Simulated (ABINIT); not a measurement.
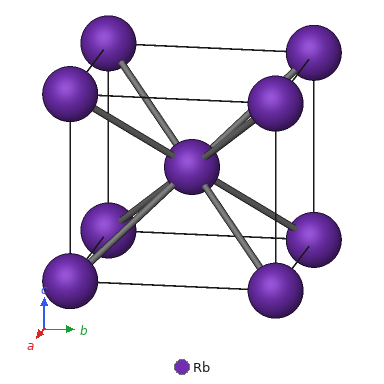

System: Rb, space group I4/mmm (No. 139). The picture shows the conventional cell.

The given structure:
```cif
data_structure
_symmetry_space_group_name_H-M 'P 1'
_symmetry_Int_Tables_number 1
_cell_length_a 4.9916
_cell_length_b 4.9916
_cell_length_c 4.9916
_cell_angle_alpha 107.416
_cell_angle_beta 107.416
_cell_angle_gamma 113.665
_cell_volume 95.35
loop_
_atom_site_label
_atom_site_type_symbol
_atom_site_fract_x
_atom_site_fract_y
_atom_site_fract_z
_atom_site_occupancy
Rb1 Rb 0.00000 0.00000 0.00000 1
```

Calculation (ABINIT 10.8.3): plane-wave DFT, no spin polarisation; energies at scaled volumes of the given cell, shape and fractions fixed, counted from the fit's minimum, third-order Birch-Murnaghan fit. Level: PBE.

- k mesh: 7×7×7
- occupations: Fermi–Dirac
- smearing width: 0.05 eV
- potentials: JTH PAW PBE v2.0
- wave cutoff: 435.4 eV
- program settings: ecut fine grid 870.764 eV

Describe the result: the energy and pressure against volume. The volume takes the values 89.6, 91.5, 93.4, 95.4, 97.3, 99.2, 101.1 Å³/atom.

A third-order Birch–Murnaghan fit gives V0 = 91.23 Å³/atom, B0 = 2.8 GPa and B′ = 4.0. The energy is 0.25 meV/atom at volume 89.6 Å³/atom and 7.86 meV/atom at 101.1 Å³/atom; the lowest computed point is at volume 91.5 Å³/atom (0.00 meV/atom), in a single well. The pressure falls from 0.04 GPa at volume 89.6 Å³/atom to −0.24 GPa at 101.1 Å³/atom, and changes sign near 90.9 Å³/atom.

```csv
volume (Å³/atom),energy (meV/atom),pressure (GPa)
89.6,0.25,0.04
91.5,0.00,-0.02
93.4,0.47,-0.07
95.4,1.51,-0.12
97.3,3.14,-0.16
99.2,5.30,-0.20
101.1,7.86,-0.24
```

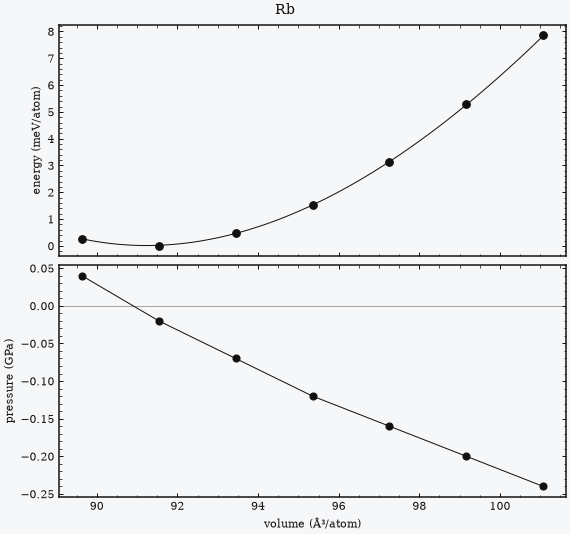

Note: pressures at fixed basis lie under the slope of the energies; shape and atomic fractions are frozen while scaling, which makes layered, chain and framework solids too stiff.

Time and hardware: the PBE equation of state behind this took 2.3 min on one thread of Arm Neoverse V1. Launch command: `abinit run.abi > log 2>&1`. The host was shared, so the time is rough.
